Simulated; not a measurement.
## Run report: GeSiNH7O, molecular dynamics (part 1 of 3)

GeSiNH7O, computed with RKS PBE/def2-SVP.

The geometry comes from this level: PBE0-D4/def2-TZVP. Figures and captions count atoms from 1; the log counts them from 0 in places.

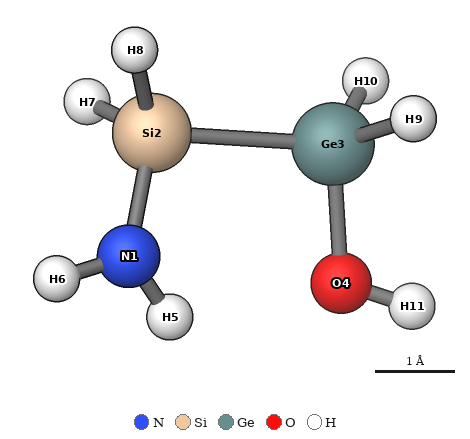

*The starting structure (ball-and-stick view, seen at a tilt; atoms are numbered from 1 in the order of the input). Sticks mark near contacts.*

## Input
```yaml
crystal:
  periodic: [false, false, false]
  atoms:
    - {symbol: N, position_ang: [-1.777137, 0.402812, 0.063239]}
    - {symbol: Si, position_ang: [-0.298952, 1.127335, 0.545179]}
    - {symbol: Ge, position_ang: [1.276475, -0.606438, 0.110387]}
    - {symbol: O, position_ang: [0.451621, -1.432757, -1.262007]}
    - {symbol: H, position_ang: [-1.739694, -0.272485, -0.685743]}
    - {symbol: H, position_ang: [-2.649069, 0.905727, 0.075668]}
    - {symbol: H, position_ang: [0.104626, 2.363705, -0.191336]}
    - {symbol: H, position_ang: [-0.332675, 1.491040, 1.987876]}
    - {symbol: H, position_ang: [1.464909, -1.631521, 1.252077]}
    - {symbol: H, position_ang: [2.681518, -0.156493, -0.350676]}
    - {symbol: H, position_ang: [0.883780, -2.247826, -1.524066]}
basis:
  gaussian: {orbitals: def2-SVP}
hamiltonian: {xc: {name: PBE}}
md: {timestep: 1 fs, n_steps: 50, ensemble: nvt_nose_hoover, temperature: 500, initial_velocities: maxwell_boltzmann, seed: 119}
```

Machine: 4 threads of Arm Neoverse V1, 23 GiB of memory available, shared host.

Launched with:
```bash
dft run in.yaml --threads 4 --pin off --events-out ev --progress --plain --max-ram 10444MiB
```

## Output
```
Functional definition: PBE
  name "PBE"
  cite "Perdew, Burke & Ernzerhof, Phys. Rev. Lett. 77, 3865 (1996) doi:10.1103/PhysRevLett.77.3865"
  parent pbe
  parameter kappa = 0.804
  parameter beta = 0.06672455060314922
  exchange = pbe_x(kappa = kappa, mu = beta*pi^2/3)
  correlation = pbe_c(beta = beta)
1268 factors; their error is unknown
mean field evaluation 1: about -68006.2113 eV, gradient 8.2e1 eV
mean field evaluation 2: about -67924.8164 eV, gradient 2.0e2 eV
mean field evaluation 4: about -68017.7628 eV, gradient 2.1e1 eV
mean field evaluation 8: about -68018.6215 eV, gradient 7.3e-2 eV
mean field evaluation 16: about -68018.5390 eV, gradient 5.7e-5 eV
mean field -68018.53900281 eV, -2499.6352037315 hartree, gradient 5.7e-5 eV, S^2 0.000000; 0 other end points of the search recorded, 0 dependent functions left out
the calculation of the forces begins
reference -68018.53904403 eV, -2499.6352052464 hartree; 34, 34 occupied and 79, 79 virtual orbitals, 1268 factors
md step     0: t =     0.00 fs  T =   500.0 K  F+E_penalty+E_count = -68018.53900281 eV  E_kin = 0.581670 eV  conserved = -68017.95733281 eV  (27 SCF iters)
these checks for a lower state are left out or cut short: starts, cluster_reference, orbital_swaps, neighbouring_geometries, increment
1268 factors; their error is unknown
mean field -68018.53178159 eV, -2499.6349383565 hartree, gradient 2.0e-5 eV, S^2 0.000000; 0 other end points of the search recorded, 0 dependent functions left out
the calculation of the forces begins
reference -68018.53182280 eV, -2499.6349398711 hartree; 34, 34 occupied and 79, 79 virtual orbitals, 1268 factors
md step     1: t =     1.00 fs  T =   494.4 K  F+E_penalty+E_count = -68018.53178159 eV  E_kin = 0.575191 eV  conserved = -68017.95659037 eV  (29 SCF iters)
[... from here on the SCF iterations and repeated set-up lines of each step are left out, up to the last step ...]
md step     2: t =     2.00 fs  T =   469.3 K  F+E_penalty+E_count = -68018.50154629 eV  E_kin = 0.545963 eV  conserved = -68017.95558571 eV  (29 SCF iters)
md step     3: t =     3.00 fs  T =   437.3 K  F+E_penalty+E_count = -68018.46387543 eV  E_kin = 0.508695 eV  conserved = -68017.95519085 eV  (29 SCF iters)
md step     4: t =     4.00 fs  T =   405.4 K  F+E_penalty+E_count = -68018.42633172 eV  E_kin = 0.471624 eV  conserved = -68017.95473843 eV  (29 SCF iters)
md step     5: t =     5.00 fs  T =   378.0 K  F+E_penalty+E_count = -68018.39477427 eV  E_kin = 0.439786 eV  conserved = -68017.95505477 eV  (29 SCF iters)
md step     6: t =     6.00 fs  T =   351.3 K  F+E_penalty+E_count = -68018.36439619 eV  E_kin = 0.408710 eV  conserved = -68017.95580631 eV  (29 SCF iters)
md step     7: t =     7.00 fs  T =   317.8 K  F+E_penalty+E_count = -68018.32501964 eV  E_kin = 0.369720 eV  conserved = -68017.95549292 eV  (29 SCF iters)
md step     8: t =     8.00 fs  T =   280.9 K  F+E_penalty+E_count = -68018.28095146 eV  E_kin = 0.326755 eV  conserved = -68017.95447960 eV  (29 SCF iters)
md step     9: t =     9.00 fs  T =   251.7 K  F+E_penalty+E_count = -68018.24656377 eV  E_kin = 0.292790 eV  conserved = -68017.95416430 eV  (29 SCF iters)
md step    10: t =    10.00 fs  T =   234.8 K  F+E_penalty+E_count = -68018.22725644 eV  E_kin = 0.273116 eV  conserved = -68017.95465704 eV  (29 SCF iters)
md step    11: t =    11.00 fs  T =   223.5 K  F+E_penalty+E_count = -68018.21503970 eV  E_kin = 0.260028 eV  conserved = -68017.95567656 eV  (29 SCF iters)
md step    12: t =    12.00 fs  T =   207.2 K  F+E_penalty+E_count = -68018.19560011 eV  E_kin = 0.241020 eV  conserved = -68017.95541121 eV  (30 SCF iters)
md step    13: t =    13.00 fs  T =   189.4 K  F+E_penalty+E_count = -68018.17314645 eV  E_kin = 0.220385 eV  conserved = -68017.95377225 eV  (30 SCF iters)
md step    14: t =    14.00 fs  T =   188.1 K  F+E_penalty+E_count = -68018.17085218 eV  E_kin = 0.218804 eV  conserved = -68017.95325836 eV  (30 SCF iters)
md step    15: t =    15.00 fs  T =   208.3 K  F+E_penalty+E_count = -68018.19576234 eV  E_kin = 0.242291 eV  conserved = -68017.95492030 eV  (30 SCF iters)
md step    16: t =    16.00 fs  T =   230.9 K  F+E_penalty+E_count = -68018.22361736 eV  E_kin = 0.268575 eV  conserved = -68017.95678605 eV  (30 SCF iters)
md step    17: t =    17.00 fs  T =   235.4 K  F+E_penalty+E_count = -68018.22804758 eV  E_kin = 0.273845 eV  conserved = -68017.95628798 eV  (29 SCF iters)
md step    18: t =    18.00 fs  T =   227.6 K  F+E_penalty+E_count = -68018.21663550 eV  E_kin = 0.264765 eV  conserved = -68017.95432463 eV  (29 SCF iters)
md step    19: t =    19.00 fs  T =   227.8 K  F+E_penalty+E_count = -68018.21662827 eV  E_kin = 0.265032 eV  conserved = -68017.95444281 eV  (29 SCF iters)
md step    20: t =    20.00 fs  T =   234.5 K  F+E_penalty+E_count = -68018.22591089 eV  E_kin = 0.272784 eV  conserved = -68017.95640183 eV  (29 SCF iters)
md step    21: t =    21.00 fs  T =   227.6 K  F+E_penalty+E_count = -68018.21728597 eV  E_kin = 0.264774 eV  conserved = -68017.95624410 eV  (29 SCF iters)
md step    22: t =    22.00 fs  T =   208.4 K  F+E_penalty+E_count = -68018.19222700 eV  E_kin = 0.242441 eV  conserved = -68017.95397836 eV  (30 SCF iters)
md step    23: t =    23.00 fs  T =   201.8 K  F+E_penalty+E_count = -68018.18297722 eV  E_kin = 0.234808 eV  conserved = -68017.95282366 eV  (30 SCF iters)
md step    24: t =    24.00 fs  T =   221.0 K  F+E_penalty+E_count = -68018.20628943 eV  E_kin = 0.257116 eV  conserved = -68017.95433500 eV  (30 SCF iters)
md step    25: t =    25.00 fs  T =   247.8 K  F+E_penalty+E_count = -68018.23933624 eV  E_kin = 0.288236 eV  conserved = -68017.95685447 eV  (29 SCF iters)
md step    26: t =    26.00 fs  T =   254.3 K  F+E_penalty+E_count = -68018.24606952 eV  E_kin = 0.295788 eV  conserved = -68017.95670168 eV  (29 SCF iters)
md step    27: t =    27.00 fs  T =   244.4 K  F+E_penalty+E_count = -68018.23066661 eV  E_kin = 0.284270 eV  conserved = -68017.95350910 eV  (29 SCF iters)
md step    28: t =    28.00 fs  T =   251.5 K  F+E_penalty+E_count = -68018.23777224 eV  E_kin = 0.292583 eV  conserved = -68017.95302106 eV  (29 SCF iters)
md step    29: t =    29.00 fs  T =   280.9 K  F+E_penalty+E_count = -68018.27418300 eV  E_kin = 0.326755 eV  conserved = -68017.95606429 eV  (29 SCF iters)
md step    30: t =    30.00 fs  T =   301.8 K  F+E_penalty+E_count = -68018.29818050 eV  E_kin = 0.351086 eV  conserved = -68017.95664406 eV  (29 SCF iters)
md step    31: t =    31.00 fs  T =   305.5 K  F+E_penalty+E_count = -68018.29922497 eV  E_kin = 0.355421 eV  conserved = -68017.95433614 eV  (29 SCF iters)
md step    32: t =    32.00 fs  T =   315.9 K  F+E_penalty+E_count = -68018.30903599 eV  E_kin = 0.367514 eV  conserved = -68017.95308997 eV  (29 SCF iters)
md step    33: t =    33.00 fs  T =   347.1 K  F+E_penalty+E_count = -68018.34583344 eV  E_kin = 0.403779 eV  conserved = -68017.95475809 eV  (29 SCF iters)
md step    34: t =    34.00 fs  T =   379.1 K  F+E_penalty+E_count = -68018.38461048 eV  E_kin = 0.440986 eV  conserved = -68017.95760309 eV  (29 SCF iters)
md step    35: t =    35.00 fs  T =   379.8 K  F+E_penalty+E_count = -68018.38416972 eV  E_kin = 0.441868 eV  conserved = -68017.95763689 eV  (29 SCF iters)
md step    36: t =    36.00 fs  T =   351.0 K  F+E_penalty+E_count = -68018.34573740 eV  E_kin = 0.408351 eV  conserved = -68017.95405301 eV  (29 SCF iters)
md step    37: t =    37.00 fs  T =   331.0 K  F+E_penalty+E_count = -68018.31981688 eV  E_kin = 0.385014 eV  conserved = -68017.95273941 eV  (29 SCF iters)
md step    38: t =    38.00 fs  T =   334.2 K  F+E_penalty+E_count = -68018.32521103 eV  E_kin = 0.388774 eV  conserved = -68017.95564219 eV  (29 SCF iters)
md step    39: t =    39.00 fs  T =   331.5 K  F+E_penalty+E_count = -68018.32232228 eV  E_kin = 0.385619 eV  conserved = -68017.95720646 eV  (29 SCF iters)
md step    40: t =    40.00 fs  T =   304.0 K  F+E_penalty+E_count = -68018.28734430 eV  E_kin = 0.353685 eV  conserved = -68017.95543210 eV  (29 SCF iters)
md step    41: t =    41.00 fs  T =   269.6 K  F+E_penalty+E_count = -68018.24419950 eV  E_kin = 0.313685 eV  conserved = -68017.95346239 eV  (29 SCF iters)
md step    42: t =    42.00 fs  T =   250.5 K  F+E_penalty+E_count = -68018.22130253 eV  E_kin = 0.291393 eV  conserved = -68017.95395393 eV  (30 SCF iters)
md step    43: t =    43.00 fs  T =   241.1 K  F+E_penalty+E_count = -68018.21148351 eV  E_kin = 0.280475 eV  conserved = -68017.95612033 eV  (29 SCF iters)
md step    44: t =    44.00 fs  T =   218.1 K  F+E_penalty+E_count = -68018.18412774 eV  E_kin = 0.253738 eV  conserved = -68017.95653049 eV  (29 SCF iters)
md step    45: t =    45.00 fs  T =   178.6 K  F+E_penalty+E_count = -68018.13480991 eV  E_kin = 0.207799 eV  conserved = -68017.95406879 eV  (30 SCF iters)
md step    46: t =    46.00 fs  T =   150.0 K  F+E_penalty+E_count = -68018.09911215 eV  E_kin = 0.174530 eV  conserved = -68017.95242792 eV  (30 SCF iters)
md step    47: t =    47.00 fs  T =   151.1 K  F+E_penalty+E_count = -68018.10100574 eV  E_kin = 0.175823 eV  conserved = -68017.95377625 eV  (30 SCF iters)
md step    48: t =    48.00 fs  T =   167.5 K  F+E_penalty+E_count = -68018.12122888 eV  E_kin = 0.194883 eV  conserved = -68017.95576011 eV  (29 SCF iters)
md step    49: t =    49.00 fs  T =   176.4 K  F+E_penalty+E_count = -68018.13049521 eV  E_kin = 0.205219 eV  conserved = -68017.95560509 eV  (29 SCF iters)
these checks for a lower state are left out or cut short: starts, cluster_reference, orbital_swaps, neighbouring_geometries, increment
1268 factors; their error is unknown
mean field -68018.12942201 eV, -2499.6201519148 hartree, gradient 2.2e-5 eV, S^2 0.000000; 0 other end points of the search recorded, 0 dependent functions left out
the calculation of the forces begins
reference -68018.12946332 eV, -2499.6201534331 hartree; 34, 34 occupied and 79, 79 virtual orbitals, 1268 factors
1268 factors; their error is unknown
mean field evaluation 416: about -68017.9810 eV, gradient 1.0e1 eV
mean field -68018.12942201 eV, -2499.6201519148 hartree, gradient 2.2e-5 eV, S^2 0.000000; 1 other end points of the search recorded, 0 dependent functions left out
the calculation of the forces begins
reference -68018.12946332 eV, -2499.6201534331 hartree; 34, 34 occupied and 79, 79 virtual orbitals, 1268 factors
md step    50: t =    50.00 fs  T =   177.6 K  F+E_penalty+E_count = -68018.12942201 eV  E_kin = 0.206587 eV  conserved = -68017.95413411 eV  (29 SCF iters)
```

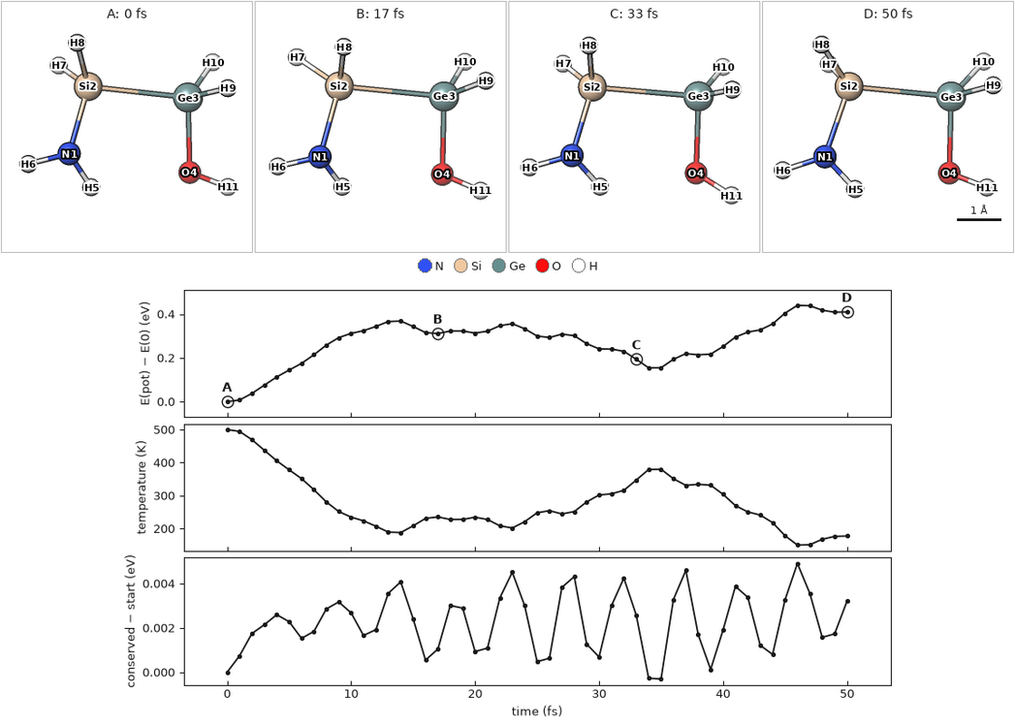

*Frames of the molecular dynamics (ball-and-stick, seen at a tilt) above the curves, on which the letters mark them.*

The trajectory kept here has 51 frames over 50 fs. The temperature starts at 500 K, ranges from 150 to 500 K and averages 267 K over the second half. The potential energy ends 0.410 eV above its first value. The conserved quantity stays within 0.0052 eV. After an unweighted best fit of the last frame on the first, the root-mean-square displacement is 0.24 Å.

```
Total energy: -68018.12946332 eV, -2499.6201534331 hartree
Atom 0 at    -1.860895     0.497578    -0.062215 Å, force     0.096689    -0.601474    -0.137555 eV/Å
Atom 1 at    -0.361223     1.090892     0.644189 Å, force    -0.047280     0.380799    -1.519974 eV/Å
Atom 2 at     1.338095    -0.605573     0.079922 Å, force    -0.748979     0.118817     1.307010 eV/Å
Atom 3 at     0.366124    -1.447890    -1.192180 Å, force     0.264319    -1.469500    -0.163332 eV/Å
Atom 4 at    -1.776813    -0.383683    -0.614992 Å, force    -0.071874     0.741690     0.278190 eV/Å
Atom 5 at    -2.635097     1.110851    -0.386248 Å, force     0.666798    -0.401470     0.236554 eV/Å
Atom 6 at     0.245368     2.226402    -0.156101 Å, force    -0.002527     0.196460    -0.028444 eV/Å
Atom 7 at    -0.608498     1.765004     1.942288 Å, force     0.133385    -0.260530     0.636071 eV/Å
Atom 8 at     1.619771    -1.628943     1.208934 Å, force    -0.196678    -0.327415     0.288785 eV/Å
Atom 9 at     2.800942    -0.340924    -0.282039 Å, force     0.278243     0.552612    -0.544578 eV/Å
Atom 10 at     0.583677    -2.420192    -1.076605 Å, force    -0.372095     1.070010    -0.352726 eV/Å
Dipole moment:    -0.019836    -0.219670    -0.017989 e Å
```

## Trajectory as extended XYZ (Å, eV, eV/Å), 51 frames, from step=0 to step=50
```
11
Properties=species:S:1:pos:R:3:forces:R:3 step=0 time_fs=0.0 energy=-68018.53900 temperature=500.0
N    -1.7771    0.4028    0.0632   -0.0462  -0.2476   0.3006
Si   -0.2990    1.1273    0.5452    0.3284   0.0509   0.0341
Ge    1.2765   -0.6064    0.1104    0.1059   0.1085   0.1688
O     0.4516   -1.4328   -1.2620   -0.6723   0.4716  -0.2068
H    -1.7397   -0.2725   -0.6857    0.0591  -0.4560  -0.5116
H    -2.6491    0.9057    0.0757   -0.6003   0.3394   0.0122
H     0.1046    2.3637   -0.1913    0.1587   0.3090  -0.1558
H    -0.3327    1.4910    1.9879    0.0259   0.0941   0.3395
H     1.4649   -1.6315    1.2521    0.0359  -0.1421   0.2379
H     2.6815   -0.1565   -0.3507    0.2453   0.1125  -0.0439
H     0.8838   -2.2478   -1.5241    0.3596  -0.6402  -0.1749
11
Properties=species:S:1:pos:R:3:forces:R:3 step=1 time_fs=1.0 energy=-68018.53178 temperature=494.4
N    -1.7847    0.4034    0.0646   -0.3338  -0.4783  -0.2573
Si   -0.2997    1.1298    0.5434    0.2311   0.2122  -0.1129
Ge    1.2792   -0.6081    0.1109   -0.2144   0.0563   0.2142
O     0.4479   -1.4334   -1.2642   -0.8336   0.9733   0.0460
H    -1.7352   -0.2770   -0.7037    0.0050   0.0806   0.0711
H    -2.6638    0.9193    0.0563   -0.0936   0.0646  -0.0066
H     0.0756    2.4168   -0.1508    0.1364   0.0432  -0.1251
H    -0.3273    1.4807    1.9819    0.0201   0.0810   0.4997
H     1.5058   -1.6270    1.2543   -0.0594  -0.1314   0.2109
H     2.6688   -0.1661   -0.3353    0.5516   0.2384  -0.2005
H     0.8752   -2.2447   -1.5092    0.5904  -1.1400  -0.3396
11
Properties=species:S:1:pos:R:3:forces:R:3 step=2 time_fs=2.0 energy=-68018.50155 temperature=469.3
N    -1.7925    0.4037    0.0657   -0.6179  -0.5878  -0.7375
Si   -0.3004    1.1323    0.5416    0.1296   0.4331  -0.1872
Ge    1.2820   -0.6097    0.1114   -0.4493  -0.0085   0.2726
O     0.4437   -1.4334   -1.2664   -0.6590   0.8185   0.0826
H    -1.7307   -0.2807   -0.7210   -0.0576   0.5174   0.5602
H    -2.6795    0.9336    0.0369    0.4225  -0.2248  -0.0034
H     0.0479    2.4704   -0.1114    0.1084  -0.2602  -0.0855
H    -0.3217    1.4711    1.9808    0.0168   0.0473   0.5683
H     1.5462   -1.6237    1.2586   -0.1583  -0.0937   0.1525
H     2.6614   -0.1734   -0.3218    0.7849   0.3399  -0.3286
H     0.8722   -2.2525   -1.4975    0.4800  -0.9813  -0.2941
11
Properties=species:S:1:pos:R:3:forces:R:3 step=3 time_fs=3.0 energy=-68018.46388 temperature=437.3
N    -1.8007    0.4035    0.0664   -0.7216  -0.5565  -0.9865
Si   -0.3011    1.1350    0.5397    0.0116   0.6605  -0.1509
Ge    1.2847   -0.6113    0.1120   -0.5379  -0.0564   0.3100
O     0.4391   -1.4329   -1.2685   -0.2205   0.1350  -0.0243
H    -1.7268   -0.2795   -0.7329   -0.1085   0.7207   0.8032
H    -2.6911    0.9456    0.0174    0.7518  -0.4107   0.0187
H     0.0212    2.5214   -0.0729    0.0862  -0.5530  -0.0596
H    -0.3159    1.4619    1.9850    0.0152  -0.0055   0.5310
H     1.5850   -1.6214    1.2643   -0.2566  -0.0384   0.0733
H     2.6615   -0.1775   -0.3115    0.8784   0.3945  -0.4056
H     0.8738   -2.2698   -1.4887    0.1019  -0.2902  -0.1094
11
Properties=species:S:1:pos:R:3:forces:R:3 step=4 time_fs=4.0 energy=-68018.42633 temperature=405.4
N    -1.8094    0.4030    0.0663   -0.5767  -0.4088  -0.9467
Si   -0.3017    1.1379    0.5378   -0.1249   0.8490  -0.0033
Ge    1.2873   -0.6129    0.1126   -0.4582  -0.0635   0.2995
O     0.4344   -1.4324   -1.2706    0.2453  -0.6130  -0.1241
H    -1.7239   -0.2714   -0.7371   -0.1321   0.6588   0.7546
H    -2.6955    0.9538   -0.0019    0.8092  -0.4360   0.0448
H    -0.0047    2.5672   -0.0349    0.0754  -0.7988  -0.0582
H    -0.3100    1.4527    1.9944    0.0141  -0.0708   0.3999
H     1.6214   -1.6194    1.2707   -0.3494   0.0226  -0.0139
H     2.6700   -0.1778   -0.3051    0.7992   0.3905  -0.4221
H     0.8764   -2.2897   -1.4809   -0.3019   0.4700   0.0695
11
Properties=species:S:1:pos:R:3:forces:R:3 step=5 time_fs=5.0 energy=-68018.39477 temperature=378.0
N    -1.8185    0.4022    0.0656   -0.1950  -0.1791  -0.6138
Si   -0.3024    1.1410    0.5358   -0.2739   0.9674   0.2268
Ge    1.2898   -0.6145    0.1132   -0.2407  -0.0199   0.2321
O     0.4298   -1.4322   -1.2728    0.5666  -1.0762  -0.1281
H    -1.7222   -0.2570   -0.7341   -0.1163   0.3517   0.4246
H    -2.6922    0.9577   -0.0208    0.5895  -0.2883   0.0584
H    -0.0298    2.6053    0.0025    0.0774  -0.9761  -0.0833
H    -0.3039    1.4428    2.0076    0.0126  -0.1385   0.2079
H     1.6544   -1.6171    1.2770   -0.4317   0.0777  -0.0968
H     2.6862   -0.1744   -0.3027    0.5671   0.3325  -0.3853
H     0.8761   -2.3052   -1.4725   -0.5555   0.9487   0.1574
11
Properties=species:S:1:pos:R:3:forces:R:3 step=6 time_fs=6.0 energy=-68018.36440 temperature=351.3
N    -1.8278    0.4013    0.0645    0.3485   0.0789  -0.0531
Si   -0.3032    1.1446    0.5340   -0.4250   0.9975   0.4971
Ge    1.2924   -0.6162    0.1139    0.0465   0.0701   0.1154
O     0.4255   -1.4326   -1.2751    0.6829  -1.1244  -0.0209
H    -1.7217   -0.2392   -0.7271   -0.0577  -0.1229  -0.1092
H    -2.6832    0.9589   -0.0391    0.1568   0.0027   0.0468
H    -0.0542    2.6341    0.0392    0.0918  -1.0732  -0.1319
H    -0.2978    1.4316    2.0227    0.0098  -0.1983  -0.0041
H     1.6833   -1.6142    1.2824   -0.4989   0.1175  -0.1646
H     2.7078   -0.1678   -0.3039    0.2434   0.2385  -0.3144
H     0.8705   -2.3116   -1.4625   -0.5980   1.0137   0.1390
```

Cost: the run behind this (11 atoms in its input) took 57 s (wall time) on 4 threads of Arm Neoverse V1. The machine was shared with other jobs. The program was a development build.
